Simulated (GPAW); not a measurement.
# Screening of a field by a 8-layer slab of Au(100), part 2 of 2

How does a 8-layer slab of Au(100) screen a perpendicular field?

GPAW 26.7.0; GPAW, PAW setups; slab in vacuum, relaxation (the session's first sound run).

So far, dipole along the normal (e·Å): step 2 (relaxing the atoms) -0.00287; step 3 (the slab's potential) -0.00303; step 4 (In a field) -0.165.

## 5. Field on

run.py reads:

```python
import json
import numpy as np
from ase import Atoms
from gpaw import GPAW, PW
from gpaw.external import ConstantElectricField

slab = Atoms(
    ['Au', 'Au', 'Au', 'Au', 'Au', 'Au', 'Au', 'Au'],
    positions=[
        [1.44250, 1.44250, 8.00000],
        [0.00000, 0.00000, 10.04000],
        [1.44250, 1.44250, 12.08000],
        [0.00000, 0.00000, 14.12000],
        [1.44250, 1.44250, 16.29255],
        [0.00000, -0.00000, 18.46348],
        [1.44250, 1.44250, 20.62148],
        [0.00000, 0.00000, 22.76199]],
    cell=[[2.885, 0.0, 0.0], [0.0, 2.885, 0.0], [0.0, 0.0, 30.28]],
    pbc=[True, True, False])

slab.calc = GPAW(mode=PW(400), xc='PBE', kpts={'size': (11, 11, 1), 'gamma': True},
                 occupations={'name': 'fermi-dirac', 'width': 0.1}, nbands='160%',
                 convergence={'density': 1e-05}, maxiter=200,
                 poissonsolver={'dipolelayer': 'xy'},
                 external=ConstantElectricField(-0.1, [0, 0, 1]),
                 symmetry={'tolerance': 1e-3}, txt='slab.txt')
result = {}
energy = slab.get_potential_energy()
fermi = slab.calc.get_fermi_level()
v = slab.calc.get_electrostatic_potential().mean((0, 1)) - fermi
n = slab.calc.get_pseudo_density().mean((0, 1))
L = slab.cell[2, 2]
z = np.arange(len(v)) * L / len(v)
low, high = slab.positions[:, 2].min(), slab.positions[:, 2].max()
below, above = np.interp([low - 5.8, high + 5.8], z, v)
slopes = [np.interp(x, z, np.gradient(v, z)) for x in (low - 5.8, high + 5.8)]
eps = np.array([[slab.calc.get_eigenvalues(k, s) for k in range(len(slab.calc.get_ibz_k_points()))]
                for s in range(slab.calc.get_number_of_spins())]) - fermi
top, bottom = eps[eps < 0].max(), eps[eps > 0].min()
dipole = slab.get_dipole_moment()[2]
print(f'energy {energy:.4f} eV, Fermi level {fermi:.4f} eV, dipole {dipole:.5f} e A')
print(f'potential 5.8 A off the faces, from the Fermi level: lower {below:.4f} eV, upper {above:.4f} eV')
print(f'slope of the potential there: lower {slopes[0]:.5f}, upper {slopes[1]:.5f} eV/A')
print(f'nearest levels on the mesh: {top:.4f} and {bottom:.4f} eV')
print('magnetic moment', round(slab.get_magnetic_moment(), 3))
result.update(energy=energy, fermi=fermi, dipole=dipole, below=below, above=above, slopes=slopes, edges=[top, bottom],
              z=z.tolist(), v=v.tolist(), n=n.tolist(), positions=slab.positions.tolist(),
              forces=slab.get_forces(apply_constraint=False).tolist(), moments=slab.get_magnetic_moments().tolist())
json.dump(result, open('result.json', 'w'))
```

Run with:

```console
$ OMP_NUM_THREADS=1 OPENBLAS_NUM_THREADS=1 python run.py
```

Log:

```text
energy -24.0847 eV, Fermi level 2.9529 eV, dipole -0.08351 e A
potential 5.8 A off the faces, from the Fermi level: lower 4.2346 eV, upper 6.0502 eV
slope of the potential there: lower 0.00000, upper 0.00000 eV/A
nearest levels on the mesh: -0.0456 and 0.0651 eV
magnetic moment 0.0
```

It took 24 min on 1 thread of Arm Neoverse V2, shared host; peak memory 0.62 GiB.

This step gave:

| Quantity | Value |
| --- | --- |
| dipole along the normal | -0.08351 e·Å |
| levels nearest the Fermi level on the mesh | -0.04560, 0.06514 eV from the Fermi level |
| potential below the slab, the applied field's own ramp left out | 4.235 eV from the Fermi level |
| potential above the slab, the applied field's own ramp left out | 6.050 eV from the Fermi level |

The electrostatic potential energy of an electron (without an applied field's), less the Fermi level, planar mean oscillates, so the rows of the table below give means over windows of 2.16 Å about each position, cut where the curve ends. Its maxima inside the range that stand out by 2 % of the span (Å: eV): 9.0: -2.06, 11.0: -2.06, 13.1: -1.83, 15.2: -0.398, 17.4: -0.126, 19.6: 0.0123, 21.7: 0.231, 29.1: 6.05. Its minima: 8.0: -20.2, 10.1: -20.4, 12.1: -20.2, 14.2: -19.9, 16.3: -19.6, 18.5: -19.4, 20.7: -19.1, 22.7: -18.4.

Table of electrostatic potential energy of an electron (without an applied field's), less the Fermi level, planar mean by z; means over each step:

```
z (Å)  electrostatic potential energy of an electron (without an applied field's), less the Fermi level, planar mean (eV)
 1.08                                                                                                                4.31
 3.24                                                                                                                4.23
 5.40                                                                                                                4.11
 7.56                                                                                                               -8.15
 9.72                                                                                                               -10.2
11.88                                                                                                               -9.95
14.04                                                                                                               -9.49
16.20                                                                                                               -8.94
18.36                                                                                                               -8.71
20.52                                                                                                               -8.50
22.68                                                                                                               -7.75
24.84                                                                                                                5.46
27.00                                                                                                                6.05
29.16                                                                                                                6.01
```

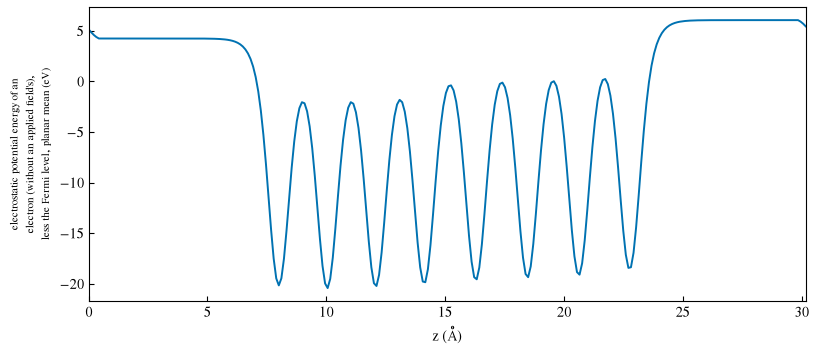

Electrostatic potential energy of an electron (without an applied field's), less the Fermi level, planar mean, plotted against z.

Force by atom:

| atom | x (eV/Å) | y (eV/Å) | z (eV/Å) | size |
| --- | --- | --- | --- | --- |
| Au1 | 0.000 | 0.000 | -0.451 | 0.451 |
| Au2 | 0.000 | 0.000 | -0.143 | 0.143 |
| Au3 | 0.000 | 0.000 | 0.011 | 0.011 |
| Au4 | 0.000 | 0.000 | 0.577 | 0.577 |
| Au5 | 0.000 | 0.000 | 0.021 | 0.021 |
| Au6 | 0.000 | 0.000 | -0.023 | 0.023 |
| Au7 | 0.000 | 0.000 | 0.010 | 0.010 |
| Au8 | 0.000 | 0.000 | 0.000 | 0.000 |

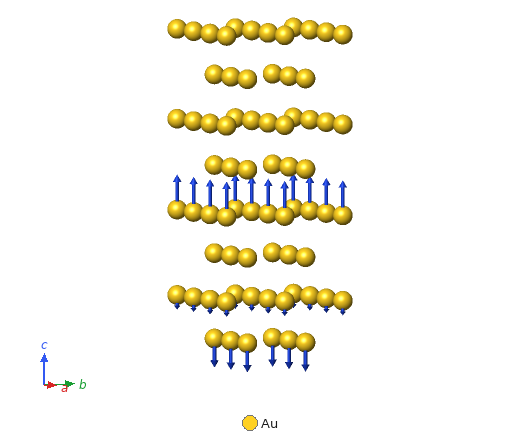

Force as arrows, the longest 0.577 eV/Å. 3×2×1 cells are drawn. Some periodic images of atoms are drawn too.

The dipole is now -0.0835 e Å, against -0.0030 in the run without a field.

## 6. In a field

run.py: that of step 5 with these lines changed.

```diff
@@ -24,3 +24,3 @@
                  poissonsolver={'dipolelayer': 'xy'},
-                 external=ConstantElectricField(-0.1, [0, 0, 1]),
+                 external=ConstantElectricField(-0.05, [0, 0, 1]),
                  symmetry={'tolerance': 1e-3}, txt='slab.txt')
```

Log:

```text
energy -24.0815 eV, Fermi level 2.9581 eV, dipole -0.04293 e A
potential 5.8 A off the faces, from the Fermi level: lower 4.6631 eV, upper 5.5964 eV
slope of the potential there: lower 0.00003, upper -0.00002 eV/A
nearest levels on the mesh: -0.0455 and 0.0651 eV
magnetic moment 0.0
```

Elapsed: 39 min, on 1 thread; peak memory 0.63 GiB.

## 7. Field on

run.py: that of step 6 with these lines changed.

```diff
@@ -24,3 +24,3 @@
                  poissonsolver={'dipolelayer': 'xy'},
-                 external=ConstantElectricField(-0.05, [0, 0, 1]),
+                 external=ConstantElectricField(0.05, [0, 0, 1]),
                  symmetry={'tolerance': 1e-3}, txt='slab.txt')
```

Log:

```text
energy -24.0813 eV, Fermi level 2.9680 eV, dipole 0.03824 e A
potential 5.8 A off the faces, from the Fermi level: lower 5.5217 eV, upper 4.6905 eV
slope of the potential there: lower -0.00001, upper -0.00000 eV/A
nearest levels on the mesh: -0.0453 and 0.0651 eV
magnetic moment 0.0
```

Elapsed: 29 min, on 1 thread; peak memory 0.63 GiB.

The electrostatic potential energy of an electron (without an applied field's), less the Fermi level, planar mean oscillates, so the rows of the table below give means over windows of 2.16 Å about each position, cut where the curve ends. Its maxima inside the range that stand out by 2 % of the span (Å: eV): 9.0: -1.14, 11.0: -1.44, 13.1: -1.52, 15.2: -0.414, 17.4: -0.467, 19.6: -0.652, 21.7: -0.753. Its minima: 8.0: -19.1, 10.1: -19.7, 12.1: -19.8, 14.2: -19.7, 16.3: -19.7, 18.5: -19.9, 20.7: -19.9, 22.7: -19.6.

Table of electrostatic potential energy of an electron (without an applied field's), less the Fermi level, planar mean by z; means over each step:

```
z (Å)  electrostatic potential energy of an electron (without an applied field's), less the Fermi level, planar mean (eV)
 1.08                                                                                                                5.49
 3.24                                                                                                                5.52
 5.40                                                                                                                5.39
 7.56                                                                                                               -7.02
 9.72                                                                                                               -9.35
11.88                                                                                                               -9.46
14.04                                                                                                               -9.32
16.20                                                                                                               -9.10
18.36                                                                                                               -9.19
20.52                                                                                                               -9.30
22.68                                                                                                               -8.88
24.84                                                                                                                4.12
27.00                                                                                                                4.69
29.16                                                                                                                4.71
```

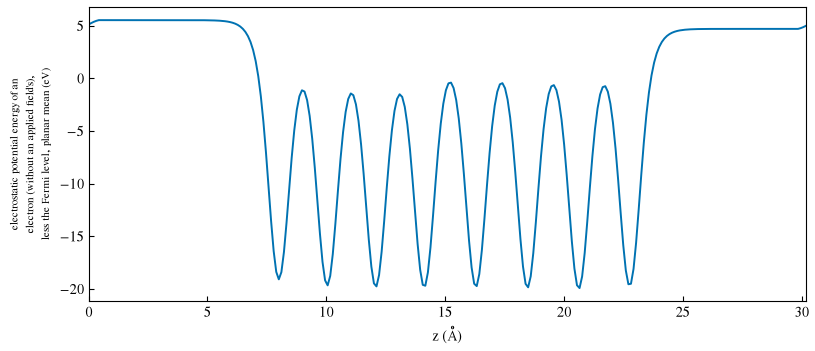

Electrostatic potential energy of an electron (without an applied field's), less the Fermi level, planar mean, plotted against z.

## 8. Field on

run.py: that of step 7 with these lines changed.

```diff
@@ -24,3 +24,3 @@
                  poissonsolver={'dipolelayer': 'xy'},
-                 external=ConstantElectricField(0.05, [0, 0, 1]),
+                 external=ConstantElectricField(0.1, [0, 0, 1]),
                  symmetry={'tolerance': 1e-3}, txt='slab.txt')
```

Log:

```text
energy -24.0842 eV, Fermi level 2.9726 eV, dipole 0.07879 e A
potential 5.8 A off the faces, from the Fermi level: lower 5.9515 eV, upper 4.2387 eV
slope of the potential there: lower -0.00004, upper -0.00000 eV/A
nearest levels on the mesh: -0.0452 and 0.0650 eV
magnetic moment 0.0
```

Wall time 20 min (1 thread); peak memory 0.63 GiB.

The electrostatic potential energy of an electron (without an applied field's), less the Fermi level, planar mean oscillates, so the rows of the table below give means over windows of 2.16 Å about each position, cut where the curve ends. Its maxima inside the range that stand out by 2 % of the span (Å: eV): 0.5: 5.95, 9.0: -0.837, 11.0: -1.24, 13.1: -1.42, 15.2: -0.420, 17.4: -0.580, 19.6: -0.873, 21.7: -1.08. Its minima: 8.0: -18.7, 10.1: -19.4, 12.1: -19.6, 14.2: -19.7, 16.3: -19.8, 18.5: -20.0, 20.7: -20.2, 22.7: -19.9.

The electrostatic potential energy of an electron (without an applied field's), less the Fermi level, planar mean by z; means over each step:

```csv
z (Å),"electrostatic potential energy of an electron (without an applied field's), less the Fermi level, planar mean (eV)"
1.08,5.88
3.24,5.95
5.40,5.81
7.56,-6.64
9.72,-9.08
11.88,-9.29
14.04,-9.27
16.20,-9.16
18.36,-9.35
20.52,-9.57
22.68,-9.25
24.84,3.67
27.00,4.24
29.16,4.28
```

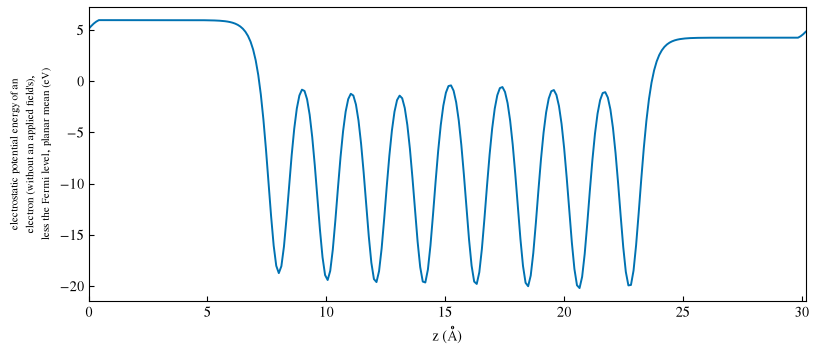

Electrostatic potential energy of an electron (without an applied field's), less the Fermi level, planar mean against z.

The dipole is now 0.0788 e Å, against -0.0030 in the run without a field.

## 9. In a field

run.py: that of step 8 with these lines changed.

```diff
@@ -24,3 +24,3 @@
                  poissonsolver={'dipolelayer': 'xy'},
-                 external=ConstantElectricField(0.1, [0, 0, 1]),
+                 external=ConstantElectricField(0.2, [0, 0, 1]),
                  symmetry={'tolerance': 1e-3}, txt='slab.txt')
```

Log:

```text
energy -24.0961 eV, Fermi level 2.9817 eV, dipole 0.15987 e A
potential 5.8 A off the faces, from the Fermi level: lower 6.8114 eV, upper 3.3357 eV
slope of the potential there: lower -0.00003, upper -0.00002 eV/A
nearest levels on the mesh: -0.0449 and 0.0649 eV
magnetic moment 0.0
```

Elapsed: 23 min, on 1 thread; peak memory 0.63 GiB.

The electrostatic potential energy of an electron (without an applied field's), less the Fermi level, planar mean oscillates, so the rows of the table below give means over windows of 2.16 Å about each position, cut where the curve ends. Its maxima inside the range that stand out by 2 % of the span (Å: eV): 1.5: 6.81, 9.0: -0.225, 11.0: -0.829, 13.1: -1.21, 15.2: -0.431, 17.4: -0.807, 19.6: -1.32, 21.7: -1.74. Its minima: 8.0: -18.0, 10.1: -18.9, 12.1: -19.3, 14.2: -19.6, 16.3: -19.9, 18.5: -20.4, 20.7: -20.8, 22.7: -20.7.

Electrostatic potential energy of an electron (without an applied field's), less the Fermi level, planar mean against z; means over each step:

```
z (Å)  electrostatic potential energy of an electron (without an applied field's), less the Fermi level, planar mean (eV)
 1.08                                                                                                                6.66
 3.24                                                                                                                6.81
 5.40                                                                                                                6.67
 7.56                                                                                                               -5.89
 9.72                                                                                                               -8.54
11.88                                                                                                               -8.97
14.04                                                                                                               -9.16
16.20                                                                                                               -9.26
18.36                                                                                                               -9.68
20.52                                                                                                               -10.1
22.68                                                                                                               -10.0
24.84                                                                                                                2.78
27.00                                                                                                                3.33
29.16                                                                                                                3.42
```

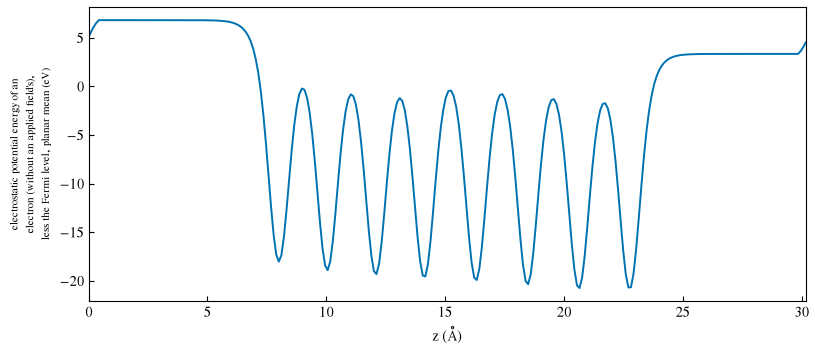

Electrostatic potential energy of an electron (without an applied field's), less the Fermi level, planar mean, plotted against z.

The dipole is now 0.160 e Å, against -0.0030 in the run without a field.

## 10. In a field

run.py: that of step 9 with these lines changed.

```diff
@@ -24,3 +24,3 @@
                  poissonsolver={'dipolelayer': 'xy'},
-                 external=ConstantElectricField(0.2, [0, 0, 1]),
+                 external=ConstantElectricField(0.3, [0, 0, 1]),
                  symmetry={'tolerance': 1e-3}, txt='slab.txt')
```

Log:

```text
energy -24.1162 eV, Fermi level 2.9900 eV, dipole 0.24104 e A
potential 5.8 A off the faces, from the Fermi level: lower 7.6738 eV, upper 2.4336 eV
slope of the potential there: lower -0.00000, upper 0.00000 eV/A
nearest levels on the mesh: -0.0447 and 0.0648 eV
magnetic moment 0.0
```

Wall time 14 min (1 thread); peak memory 0.63 GiB.

The dipole is now 0.241 e Å, against -0.0030 in the run without a field.

## 11. The series

The members are put on one axis.

This step: induced dipole against applied field (GPAW 26.7.0).

Table of dipole along the normal by field:

```csv
field (V/Å),dipole along the normal (e·Å)
-0.200,-0.165
-0.100,-0.0835
-0.050,-0.0429
0.000,-0.00303
0.050,0.0382
0.100,0.0788
0.200,0.160
0.300,0.241
```

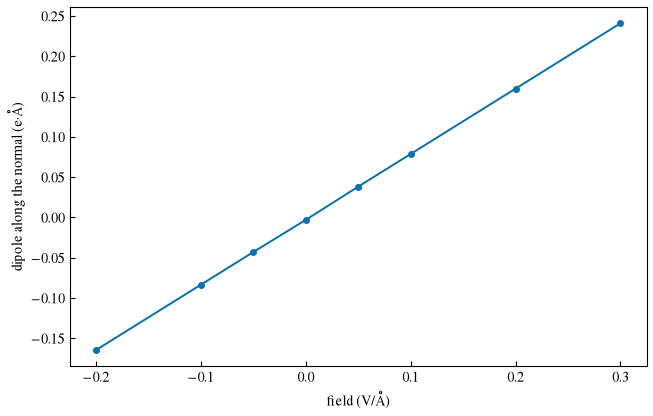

Dipole along the normal against field.

## 12. Outcome

| Quantity | Value |
| --- | --- |
| work function, upper and lower face | 5.143 and 5.092 eV |
| dipole along the normal | -0.00303 e Å |
| induced dipole per field | 0.811 e Å per V/Å |
| out-of-plane polarisability per area, α/(ε0 A) | 17.6 Å |

In words: The field induces 0.811 e Å per V/Å, a polarisable thickness α/(ε0 A) of 17.6 Å beside 14.8 Å between the outermost nuclei. A perfect conductor would give the distance between its two image planes; a dielectric of thickness t gives t(1 - 1/ε). The two faces differ by 0.051 eV, the step that the slab's dipole makes (e p/(ε0 A) gives 0.066 eV), so the dipole layer is needed. The lowest atoms were held at bulk positions, which alone makes the faces unlike. The measured value for this face is 5.22 eV (as compiled in "Properties of real metallic surfaces: Effects of density functional semilocality and van der Waals nonlocality", 2017, arxiv:1702.08515); the relaxed upper face lies 0.077 eV under it with PBE. Measured work functions scatter by a tenth of an eV or more between methods. The clean face reconstructs (W and Mo (100) only when cold), while this slab is an unreconstructed 1×1 cell, so the two are not the same surface. The induced dipole is linear in the field over this range. The in-plane lattice was kept as typed, which isn't the functional's own and leaves some strain; spin-orbit coupling and temperature are left out.

[Logs are printed without paths, hosts, clocks, repeated set-up lines and the standing remarks that a program may print on its own settings, such as how far it seeks lower states.]

[Hosts, paths, dates, database ids (printed as entryN), source tags and the programs' standing remarks are cut or masked in the printed files.]
